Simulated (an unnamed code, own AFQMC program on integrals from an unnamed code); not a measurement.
# ZrN (quartet): AFQMC on the coupled-cluster ladder at distance Zr1–N2 = 3.245 Å, def2-SVP

How near does AFQMC come to the top of the ladder for ZrN (quartet)?

Program: unnamed code, Gaussian basis, and an in-house AFQMC program on its integrals; all values are calculated. Level of theory: def2-SVP, frozen cores. These are calculated values, not measurements.

Plan: PBE (unrestricted); r2SCAN (unrestricted); PBE0 (unrestricted); B3LYP (unrestricted); wB97M-V (unrestricted); B2PLYP (unrestricted); CCSD(T) on UHF; CCSDT(Q) on UHF; Phaseless AFQMC, CISD trial on UHF; CCSD(T) on ROHF; CCSDT(Q) on ROHF; Phaseless AFQMC, CISD trial on ROHF.

5 further runs of the same task are left out: 1 for a known fault of the program, 4 that didn't finish.

**1. The system**

The geometry derives from a PBE0/def2-TZVP stationary point (not a proven minimum). One bond is set to the value named and the two fragments are kept rigid. No spin-orbit coupling is included. Elements past krypton take def2 core potentials.

2 atoms, charge 0, spin multiplicity 4.

Atoms are counted from 1 here; the program's logs count them from 0.

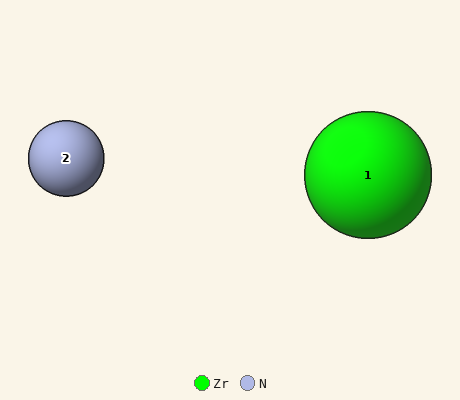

The geometry (zirconium green, nitrogen light blue); atoms are numbered from 1 in the order of the file.

**2. PBE (unrestricted)**

Contents of in.yaml:

```yaml
crystal:
  periodic: [false, false, false]
  atoms:
    - {symbol: Zr, position_ang: [0.000000, 0.000000, 0.000000]}
    - {symbol: N, position_ang: [0.000000, 0.000000, 3.245000]}
basis:
  gaussian: {orbitals: def2-SVP}
magnetization: {spin_polarized: true, initial_magnetization: 3}
hamiltonian: {xc: {name: PBE}}
output: {orbitals: {seedname: orbitals}}
```

Launch:

```bash
> dft run in.yaml --threads 1 --pin off --events-out ev --progress --plain --max-ram 1382MiB
```

The log of the run, shortened:

```text
Functional definition: PBE
  name "PBE"
  cite "Perdew, Burke & Ernzerhof, Phys. Rev. Lett. 77, 3865 (1996) doi:10.1103/PhysRevLett.77.3865"
  parent pbe
[...]
450 factors; their error is unknown
[...]
mean field -2758.59564864 eV, -101.3765202442 hartree, gradient 7.2e-6 eV, S^2 4.927827; 35 other end points of the search recorded, 0 dependent functions left out
reference -2758.59568758 eV, -101.3765216752 hartree; 11, 8 occupied and 34, 37 virtual orbitals, 450 factors
Total energy: -2758.59568758 eV, -101.3765216752 hartree
```

Wall time 44 s (1 thread of Arm Neoverse V2, shared host).

From the report: ⟨S²⟩ of the determinant 4.928 (pure quartet: 3.75). The determinant is far from a pure spin state, so its energy mixes those of several spin states (harmless only where they are near-degenerate, as at dissociation).

**3. r2SCAN (unrestricted)**

in.yaml: that of step 2 with these lines changed.

```diff
@@ -8,3 +8,2 @@
 magnetization: {spin_polarized: true, initial_magnetization: 3}
-hamiltonian: {xc: {name: PBE}}
-output: {orbitals: {seedname: orbitals}}
+hamiltonian: {xc: {name: r2SCAN}}
```

The command is unchanged.

The log of the run, shortened:

```text
Functional definition: r2SCAN
  name "r2SCAN"
  cite "Furness, Kaplan, Ning, Perdew & Sun, J. Phys. Chem. Lett. 11, 8208 (2020) doi:10.1021/acs.jpclett.0c02405"
  cite "Furness, Kaplan, Ning, Perdew & Sun, J. Phys. Chem. Lett. 11, 9248 (2020) doi:10.1021/acs.jpclett.0c03077"
  parent r2scan
[...]
450 factors; their error is unknown
[...]
mean field -2760.09858289 eV, -101.4317520591 hartree, gradient 2.2e-6 eV, S^2 5.154412; 31 other end points of the search recorded, 0 dependent functions left out
reference -2760.09860916 eV, -101.4317530247 hartree; 11, 8 occupied and 34, 37 virtual orbitals, 450 factors
Total energy: -2760.09860916 eV, -101.4317530247 hartree
```

Wall time 2.1 min (1 thread of Arm Neoverse V2, shared host).

From the report: ⟨S²⟩ of the determinant 5.154 (pure quartet: 3.75). The determinant is far from a pure spin state, so its energy mixes those of several spin states (harmless only where they are near-degenerate, as at dissociation).

**4. PBE0 (unrestricted)**

in.yaml: that of step 3 with these lines changed.

```diff
@@ -8,2 +8,3 @@
 magnetization: {spin_polarized: true, initial_magnetization: 3}
-hamiltonian: {xc: {name: r2SCAN}}
+hamiltonian: {xc: {name: PBE0}}
+output: {orbitals: {seedname: orbitals}}
```

The command is unchanged.

The log of the run, shortened:

```text
Functional definition: PBE0
  name "PBE0"
  cite "Adamo & Barone, J. Chem. Phys. 110, 6158 (1999) doi:10.1063/1.478522"
  cite "Perdew, Burke & Ernzerhof, Phys. Rev. Lett. 77, 3865 (1996) doi:10.1103/PhysRevLett.77.3865"
  parent pbe
[...]
470 factors; integrals over basis functions are off by at most 4.1e-4 eV
[...]
mean field -2758.08743796 eV, -101.3578438463 hartree, gradient 8.8e-6 eV, S^2 5.078684; 28 other end points of the search recorded, 0 dependent functions left out
reference -2758.08746624 eV, -101.3578448854 hartree; 11, 8 occupied and 34, 37 virtual orbitals, 470 factors
Total energy: -2758.08746624 eV, -101.3578448854 hartree
```

Run time: 53 s. Hardware: 1 thread of Arm Neoverse V2, shared host.

From the report: ⟨S²⟩ of the determinant 5.079 (pure quartet: 3.75). The determinant is far from a pure spin state, so its energy mixes those of several spin states (harmless only where they are near-degenerate, as at dissociation).

**5. B3LYP (unrestricted)**

in.yaml: that of step 4 with these lines changed.

```diff
@@ -8,3 +8,2 @@
 magnetization: {spin_polarized: true, initial_magnetization: 3}
-hamiltonian: {xc: {name: PBE0}}
-output: {orbitals: {seedname: orbitals}}
+hamiltonian: {xc: {name: B3LYP}}
```

The command is unchanged.

The log of the run, shortened:

```text
Functional definition: B3LYP
  name "B3LYP"
  cite "Stephens, Devlin, Chabalowski & Frisch, J. Phys. Chem. 98, 11623 (1994) doi:10.1021/j100096a001"
  cite "Becke, Phys. Rev. A 38, 3098 (1988) doi:10.1103/PhysRevA.38.3098"
  cite "Lee, Yang & Parr, Phys. Rev. B 37, 785 (1988) doi:10.1103/PhysRevB.37.785"
  cite "Vosko, Wilk & Nusair, Can. J. Phys. 58, 1200 (1980) doi:10.1139/p80-159"
[...]
470 factors; integrals over basis functions are off by at most 4.1e-4 eV
[...]
mean field -2760.67762960 eV, -101.4530316334 hartree, gradient 4.4e-6 eV, S^2 4.979187; 29 other end points of the search recorded, 0 dependent functions left out
reference -2760.67782212 eV, -101.4530387084 hartree; 11, 8 occupied and 34, 37 virtual orbitals, 470 factors
Total energy: -2760.67782212 eV, -101.4530387084 hartree
```

Wall time 57 s (1 thread of Arm Neoverse V2, shared host).

From the report: ⟨S²⟩ of the determinant 4.979 (pure quartet: 3.75). The determinant is far from a pure spin state, so its energy mixes those of several spin states (harmless only where they are near-degenerate, as at dissociation).

**6. wB97M-V (unrestricted)**

in.yaml: that of step 5 with these lines changed.

```diff
@@ -8,2 +8,3 @@
 magnetization: {spin_polarized: true, initial_magnetization: 3}
-hamiltonian: {xc: {name: B3LYP}}
+hamiltonian: {xc: {name: wB97M-V}}
+output: {orbitals: {seedname: orbitals}}
```

Same command.

The log of the run, shortened:

```text
Functional definition: wB97M-V
  name "wB97M-V"
  cite "Mardirossian & Head-Gordon, J. Chem. Phys. 144, 214110 (2016) doi:10.1063/1.4952647"
  cite "Becke, J. Chem. Phys. 107, 8554 (1997) doi:10.1063/1.475007"
  cite "Vydrov & Van Voorhis, J. Chem. Phys. 133, 244103 (2010) doi:10.1063/1.3521275"
  # Of w^i u^j: cxij and so on, Table III.
[...]
  gx(w, u) = 1 - cx + cx01*u + cx10*w
  gss(w, u) = css00 + css04*u^4 + css10*w + css20*w^2 + css43*w^4*u^3
  gos(w, u) = cos00 + cos10*w + (cos20 + cos21*u)*w^2 + (cos60 + cos61*u)*w^6
[...]
      + integral(e_c_pw_mod_opposite_spin*gos(b97_w_opposite, b97_u_opposite)) + vv10(b, c)
470 factors; integrals over basis functions are off by at most 4.1e-4 eV
118 factors; integrals over basis functions are off by at most 7.2e-5 eV
[...]
mean field -2757.29384379 eV, -101.3286797983 hartree, gradient 4.2e-6 eV, S^2 4.604264; 15 other end points of the search recorded, 0 dependent functions left out
reference -2757.29388691 eV, -101.3286813830 hartree; 11, 8 occupied and 34, 37 virtual orbitals, 470 factors
Total energy: -2757.29388691 eV, -101.3286813830 hartree
```

It took 4.7 min on 1 thread of Arm Neoverse V2, shared host; peak memory 0.25 GiB.

From the report: ⟨S²⟩ of the determinant 4.604 (pure quartet: 3.75). The determinant is far from a pure spin state, so its energy mixes those of several spin states (harmless only where they are near-degenerate, as at dissociation).

**7. B2PLYP (unrestricted)**

in.yaml: that of step 6 with these lines changed.

```diff
@@ -8,3 +8,3 @@
 magnetization: {spin_polarized: true, initial_magnetization: 3}
-hamiltonian: {xc: {name: wB97M-V}}
-output: {orbitals: {seedname: orbitals}}
+hamiltonian: {xc: {name: B2PLYP}}
+correlation: {electrons: outside_noble_gas}
```

Same command.

The log of the run, shortened:

```text
Functional definition: B2PLYP
  name "B2PLYP"
  cite "Grimme, J. Chem. Phys. 124, 034108 (2006) doi:10.1063/1.2148954"
  cite "Becke, Phys. Rev. A 38, 3098 (1988) doi:10.1103/PhysRevA.38.3098"
  cite "Lee, Yang & Parr, Phys. Rev. B 37, 785 (1988) doi:10.1103/PhysRevB.37.785"
[...]
470 factors; integrals over basis functions are off by at most 4.1e-4 eV
[...]
mean field -2753.33700335 eV, -101.1832685942 hartree, gradient 9.8e-9 eV, S^2 5.082668; 22 other end points of the search recorded, 0 dependent functions left out
5 core orbitals not correlated: weight in the atoms' cores, before any rotation towards them, 1.000 or more for the frozen orbitals, at most 0.000 for the correlated occupied ones
reference -2753.33712252 eV, -101.1832729735 hartree; 6, 3 occupied and 34, 37 virtual orbitals, 470 factors
second order -3.79937010 eV of doubles, -0.00000000 eV of singles
Total energy: -2754.36295244 eV, -101.2209715280 hartree
```

Run time: 59 s. Hardware: 1 thread of Arm Neoverse V2, shared host.

From the report: ⟨S²⟩ of the determinant 5.083 (pure quartet: 3.75). The determinant is far from a pure spin state, so its energy mixes those of several spin states (harmless only where they are near-degenerate, as at dissociation).

**8. CCSD(T) on UHF**

in.yaml: that of step 7 with these lines changed.

```diff
@@ -8,3 +8,2 @@
 magnetization: {spin_polarized: true, initial_magnetization: 3}
-hamiltonian: {xc: {name: B2PLYP}}
-correlation: {electrons: outside_noble_gas}
+correlation: {method: ccsd_t, electrons: outside_noble_gas, hamiltonian_folder: ham}
```

The command is unchanged.

The log of the run, shortened:

```text
Functional definition: HF
  name "HF"
  cite "Fock, Z. Phys. 61, 126 (1930) doi:10.1007/BF01340294"
  parent pbe
[...]
470 factors; integrals over basis functions are off by at most 4.1e-4 eV
[...]
mean field -2741.43747663 eV, -100.7459690531 hartree, gradient 4.7e-6 eV, S^2 5.168483; 49 other end points of the search recorded, 0 dependent functions left out
determinant -2741.43747663 eV, -100.7459690531 hartree, with singles and doubles -2745.24803486 eV, -100.8860044850 hartree
determinant -2741.39640380 eV, -100.7444596543 hartree, with singles and doubles -2745.19224464 eV, -100.8839542325 hartree
determinant -2741.38897664 eV, -100.7441867115 hartree, with singles and doubles -2745.26662388 eV, -100.8866876191 hartree
determinant -2741.38343008 eV, -100.7439828791 hartree, with singles and doubles -2745.29627791 eV, -100.8877773846 hartree
[...]
determinant -2741.24055956 eV, -100.7387324844 hartree, with singles and doubles -2745.21664860 eV, -100.8848510612 hartree
determinant -2740.83701704 eV, -100.7239025700 hartree, with singles and doubles -2744.93300083 eV, -100.8744271982 hartree
5 core orbitals not correlated: weight in the atoms' cores, before any rotation towards them, 0.999 or more for the frozen orbitals, at most 0.000 for the correlated occupied ones
reference -2741.36868887 eV, -100.7434411496 hartree; 6, 3 occupied and 34, 37 virtual orbitals, 470 factors
second order -3.03186026 eV of doubles, -0.00000000 eV of singles
cycle   1  -3.99911042 eV  change    5.8e-7 eV  update   8.1e-6
[...]
cycle   6  -3.99909100 eV  change    2.7e-6 eV  update   1.6e-6
perturbative correction -0.14018134 eV, -0.0051515694 hartree
WARN: the results are in doubt because among natural orbitals the method converges to other amplitudes
Total energy: -2745.50796122 eV, -100.8955566028 hartree
In doubt: among natural orbitals the method converges to other amplitudes
```

Run time: 28 s. Hardware: 1 thread of Arm Neoverse V2, shared host.

From the report: ⟨S²⟩ of the determinant 4.719 (pure quartet: 3.75); correlation -4.1393 eV; T1 0.031; largest double amplitude 0.22. The determinant is far from a pure spin state, so its energy mixes those of several spin states (harmless only where they are near-degenerate, as at dissociation). The program marks this result as in doubt; its last lines say why.

This run also writes the integrals to the folder ham.

**9. CCSDT(Q) on UHF**

in.yaml: that of step 8 with these lines changed.

```diff
@@ -8,2 +8,2 @@
 magnetization: {spin_polarized: true, initial_magnetization: 3}
-correlation: {method: ccsd_t, electrons: outside_noble_gas, hamiltonian_folder: ham}
+correlation: {method: ccsdt_q, electrons: outside_noble_gas}
```

Launched as before.

The log of the run, shortened:

```text
Functional definition: HF
  name "HF"
  cite "Fock, Z. Phys. 61, 126 (1930) doi:10.1007/BF01340294"
  parent pbe
[...]
782 factors; integrals over basis functions are off by at most 1.3e-7 eV
[...]
mean field -2741.43751180 eV, -100.7459703456 hartree, gradient 7.8e-9 eV, S^2 5.168492; 55 other end points of the search recorded, 0 dependent functions left out
determinant -2741.43751180 eV, -100.7459703456 hartree, with singles and doubles -2745.24807864 eV, -100.8860060942 hartree
determinant -2741.39646779 eV, -100.7444620061 hartree, with singles and doubles -2745.19231504 eV, -100.8839568195 hartree
determinant -2741.38900846 eV, -100.7441878806 hartree, with singles and doubles -2745.26666841 eV, -100.8866892554 hartree
determinant -2741.38346188 eV, -100.7439840478 hartree, with singles and doubles -2745.29631821 eV, -100.8877788654 hartree
[...]
determinant -2741.28970510 eV, -100.7405385496 hartree, with singles and doubles -2745.19516632 eV, -100.8840616021 hartree
determinant -2741.24060460 eV, -100.7387341396 hartree, with singles and doubles -2745.21668338 eV, -100.8848523397 hartree
determinant -2740.83705277 eV, -100.7239038833 hartree, with singles and doubles -2744.93308778 eV, -100.8744303934 hartree
5 core orbitals not correlated: weight in the atoms' cores, before any rotation towards them, 0.999 or more for the frozen orbitals, at most 0.000 for the correlated occupied ones
reference -2741.36871729 eV, -100.7434421938 hartree; 6, 3 occupied and 34, 37 virtual orbitals, 782 factors
second order -3.03188084 eV of doubles, -0.00000000 eV of singles
cycle   1  -3.58924160 eV  change   -5.6e-1 eV  update   8.2e-2
[...]
cycle  98  -4.25556426 eV  change   -1.8e-7 eV  update   1.3e-7
perturbative correction -0.02098368 eV, -0.0007711362 hartree
Total energy: -2745.64526523 eV, -100.9006024320 hartree
```

Wall time 82 s (1 thread of Arm Neoverse V2, shared host); peak memory 0.31 GiB.

From the report: ⟨S²⟩ of the determinant 4.719 (pure quartet: 3.75); correlation -4.2765 eV; T1 0.045; largest double amplitude 0.35. The determinant is far from a pure spin state, so its energy mixes those of several spin states (harmless only where they are near-degenerate, as at dissociation).

**10. Phaseless AFQMC, CISD trial on UHF**

It reads the integrals that the CCSD(T) run on this determinant wrote.

Launch:

```bash
> afqmc ham --method phaseless --trial cisd --walkers 60 --populations 1 --least-time 40 --time-step 0.005 --steps-per-block 50 --equilibration-blocks 40 --max-blocks 300 --target-error 0.00072 --factor-cut 1e-05 --start spin_pure --seed 7405 --release-times 0.24,0.6,1.2,2,3,4.2 --release-step 0.04 --release-every 4 --taylor-order 6
```

The log of the run:

```text
orbitals 40  electrons 6 3  factors 297 of 470
reference energy -100.74344115 Eh
CCSD correlation -0.14696361 Eh in 24 cycles, weight of the determinant in the CISD state 0.7959
energy of the start -100.880380 Eh
 block  time / (1/Eh)  mean weight  energy / Eh
     1     0.250  1.0010  -100.884009
     2     0.500  0.9983  -100.886848
     3     0.750  1.0010  -100.889376
     4     1.000  0.9994  -100.889571
     5     1.250  1.0002  -100.891864
     6     1.500  1.0020  -100.893412
     7     1.750  0.9998  -100.897467
     8     2.000  1.0007  -100.893019
     9     2.250  1.0001  -100.897950
    10     2.500  1.0018  -100.898324
    11     2.750  0.9991  -100.896473
    16     4.000  0.9999  -100.897118
    21     5.250  0.9994  -100.899069
    26     6.500  0.9990  -100.899838
    31     7.750  0.9984  -100.903018
    36     9.000  0.9989  -100.897994
    41    10.250  0.9988  -100.897215
    46    11.500  1.0020  -100.899471
    51    12.750  1.0008  -100.898954
    56    14.000  0.9976  -100.896368
    61    15.250  0.9981  -100.900264
    66    16.500  1.0013  -100.895845
    71    17.750  1.0005  -100.898844
    76    19.000  1.0003  -100.896715
    81    20.250  0.9974  -100.897607
    86    21.500  1.0005  -100.893336
    91    22.750  0.9981  -100.894224
    96    24.000  1.0047  -100.896196
   101    25.250  1.0006  -100.900852
   106    26.500  0.9999  -100.907907
   111    27.750  1.0009  -100.898654
   116    29.000  0.9923  -100.899384
   121    30.250  0.9974  -100.900465
   126    31.500  1.0001  -100.904000
   131    32.750  1.0008  -100.900845
   136    34.000  0.9994  -100.897097
   141    35.250  0.9999  -100.890134
   146    36.500  1.0011  -100.892859
   151    37.750  0.9975  -100.897299
   156    39.000  1.0006  -100.890084
   161    40.250  1.0017  -100.892118
   166    41.500  1.0006  -100.893515
   171    42.750  1.0017  -100.891923
   176    44.000  0.9999  -100.894571
   181    45.250  1.0016  -100.899928
   186    46.500  1.0031  -100.892274
   191    47.750  1.0013  -100.894326
   196    49.000  0.9985  -100.892585
blocks merged  error / Eh  count
     1  0.000361  160
     2  0.000420  80
     4  0.000429  40
     8  0.000504  20
    16  0.000578  10
released: time / (1/Eh)  energy / Eh  error  mean overlap
  0.24  -100.898381  0.000734  0.9824
  0.60  -100.898649  0.000925  0.9980
  1.20  -100.899704  0.001287  0.9956
  2.00  -100.900253  0.001468  0.9810
  3.00  -100.900829  0.001697  0.9840
  4.20  -100.896498  0.002038  1.1205
energy -100.896542 +/- 0.000504 Eh
```

Energy -2745.5348 ± 0.0137 eV. Caveats: constraint bias not in the error; other amplitudes.

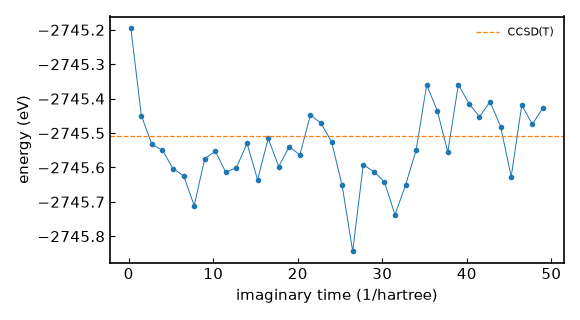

Block energies along the walk.

**11. CCSD(T) on ROHF**

Contents of in.yaml:

```yaml
crystal:
  periodic: [false, false, false]
  atoms:
    - {symbol: Zr, position_ang: [0.000000, 0.000000, 0.000000]}
    - {symbol: N, position_ang: [0.000000, 0.000000, 3.245000]}
basis:
  gaussian: {orbitals: def2-SVP}
magnetization: {spin_polarized: false, initial_magnetization: 3}
correlation: {method: ccsd_t, electrons: outside_noble_gas, hamiltonian_folder: ham}
```

Launch:

```bash
> dft run in.yaml --threads 1 --pin off --events-out ev --progress --plain --max-ram 1382MiB
```

The log of the run, shortened:

```text
Functional definition: HF
  name "HF"
  cite "Fock, Z. Phys. 61, 126 (1930) doi:10.1007/BF01340294"
  parent pbe
[...]
470 factors; integrals over basis functions are off by at most 4.1e-4 eV
[...]
mean field -2740.08991842 eV, -100.6964472022 hartree, gradient 2.7e-6 eV, S^2 3.750000; 43 other end points of the search recorded, 0 dependent functions left out
[...]
determinant -2740.08991842 eV, -100.6964472022 hartree, with singles and doubles -2744.50716823 eV, -100.8587781386 hartree
determinant -2740.00107522 eV, -100.6931822748 hartree, with singles and doubles -2744.42377980 eV, -100.8557136702 hartree
determinant -2739.99746392 eV, -100.6930495621 hartree, with singles and doubles -2744.48676351 eV, -100.8580282791 hartree
determinant -2739.87458280 eV, -100.6885337641 hartree, with singles and doubles -2744.42656585 eV, -100.8558160557 hartree
[...]
determinant -2738.91493850 eV, -100.6532674865 hartree, with singles and doubles -2745.12872020 eV, -100.8816197523 hartree
determinant -2738.50349924 eV, -100.6381473726 hartree, with no singles and doubles
unrestricted determinant -2741.43747663 eV, -100.7459690531 hartree, S^2 5.1685
5 core orbitals not correlated: weight in the atoms' cores, before any rotation towards them, 0.999 or more for the frozen orbitals, at most 0.000 for the correlated occupied ones
reference -2738.91493850 eV, -100.6532674865 hartree; 6, 3 occupied and 34, 37 virtual orbitals, 470 factors
second order -4.28008513 eV of doubles, -0.11696048 eV of singles
cycle   1  -6.21378502 eV  change   -3.3e-6 eV  update   8.6e-5
[...]
cycle  10  -6.21381485 eV  change   -1.7e-6 eV  update   2.4e-6
perturbative correction -0.52490687 eV, -0.0192899716 hartree
WARN: the results are in doubt because among natural orbitals the method converges to other amplitudes
Total energy: -2745.65366021 eV, -100.9009109420 hartree
In doubt: among natural orbitals the method converges to other amplitudes
```

It took 47 s on 1 thread of Arm Neoverse V2, shared host.

From the report: correlation -6.7387 eV; T1 0.222; largest double amplitude 0.40. Mind the lines of doubt at the end of the log.

This run also writes the integrals to the folder ham.

(Continued in part 2 of 2.)
